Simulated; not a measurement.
# Reflectivity of CsCl

CsCl, cubic, space group Pm3̄m (No. 221), with a = 4.123 Å. The program computed the response with PBEsol, for independent particles, on a mesh of 8 × 8 × 8 k-points with the bands interpolated in between, with Gaussian lines of 0.17 eV full width. The curve follows from the dielectric function.

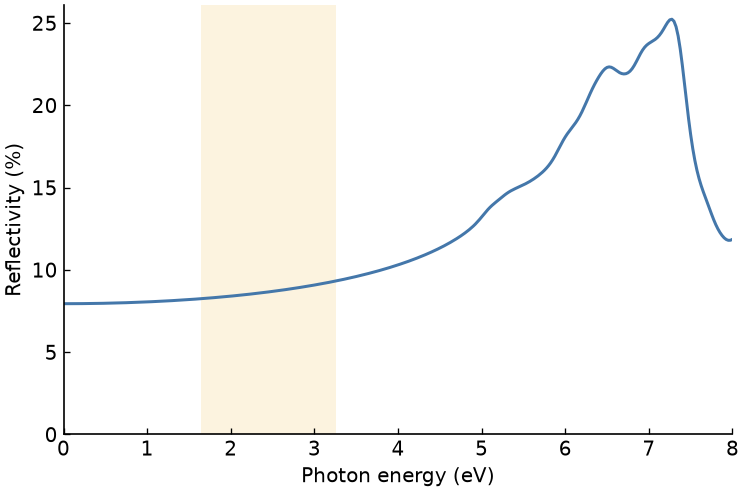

At normal incidence a surface in air reflects 8.4 % of light of 2.0 eV. In the range shown reflectivity peaks at 7.3 eV with 25 %. Visible light is shaded. All of it lies below the calculated gap, so a perfect crystal would be colourless at this level.

Excitons, which would raise the index near the gap, are left out. Local fields are left out too. Since PBEsol tends to underestimate gaps, a measured index is probably lower.

Measured cost: 4.5 s on 4 threads of Intel Xeon Platinum 8375C at 2.90GHz (Ice Lake), shared host (SCF, optical response and bands, PBEsol, CsCl, 2 atoms, k-mesh 6×6×6, cutoff 420 eV, dense mesh 8×8×8).
